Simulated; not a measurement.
# Structure of LiCl

LiCl, hexagonal, space group P6₃mc (No. 186), a = 3.798 Å and c = 6.043 Å. The picture shows the structure after relaxing cell and atoms with LDA.

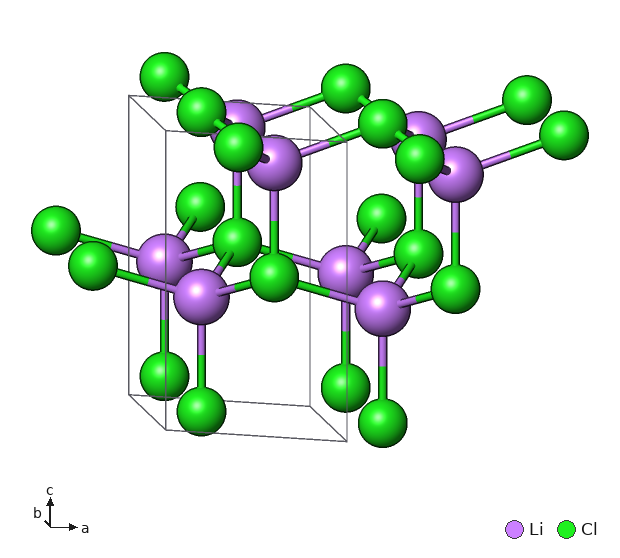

Thin lines mark the conventional cell. Atoms beyond the cell are drawn where they complete the neighbours of those inside.

## Read from the plot

1. How many Cl atoms surround each Li, and how are they arranged?
2. And seen from Cl: to which atoms is it bound?
3. Which formula do these two numbers give?

## Answers

1. Four Cl, at the corners of a tetrahedron, 2.31 Å away.
2. To four Li.
3. Each Li has 4 bonds to Cl and each Cl has 4 to Li, so there is 4/4 = 1 Cl for each Li: LiCl.

This is not the usual form of LiCl, which has the space group Fm3̄m.

The run (cell relaxation, LDA, LiCl, 4 atoms, k-mesh 9×9×4, cutoff 420 eV) took 2.4 s on 4 threads of Arm Neoverse V1, shared host.
